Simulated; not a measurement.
# Phonons of LiH

LiH (space group Fm3̄m, No. 225); a = 4.007 Å. Frequencies computed with PBE from force constants that density-functional perturbation theory gave on 4 × 4 × 4 wavevectors, at the computed lattice constants. Acoustic and optical branches have colours of their own. The density of states beside it is slightly smoothed.

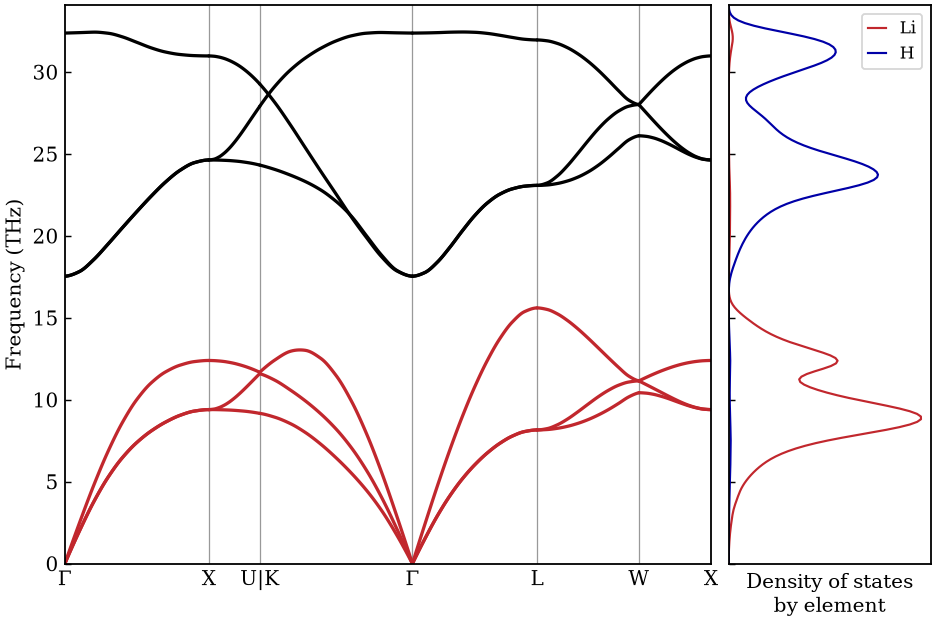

The top of the dispersion is 32.45 THz, reached between Γ and L, about 40 % of the way from Γ. A gap from 15.61 to 17.54 THz parts the acoustic from the optical branches. Under the gap Li carries nearly 100 % of the kinetic energy, over it H carries nearly 100 %. The slopes of the acoustic branches next to Γ give speeds of sound towards X of 7.9 km/s for the two transverse waves and 9.8 km/s for the longitudinal one. With these modes the heat capacity at 300 K is 55 % of the Dulong–Petit value. The zero-point energy comes to 112 meV per atom. Close to Γ the long-range electric field of the longitudinal optical vibrations matters: towards X the highest mode starts at 32.38 THz, while without that field no zone-centre mode would lie above 17.54 THz.

Measured cost: 22 s on 4 threads of Arm Neoverse V1, shared host (DFPT phonons, PBE, LiH, 2 atoms, k-mesh 12×12×12, cutoff 420 eV, q-mesh 4×4×4).
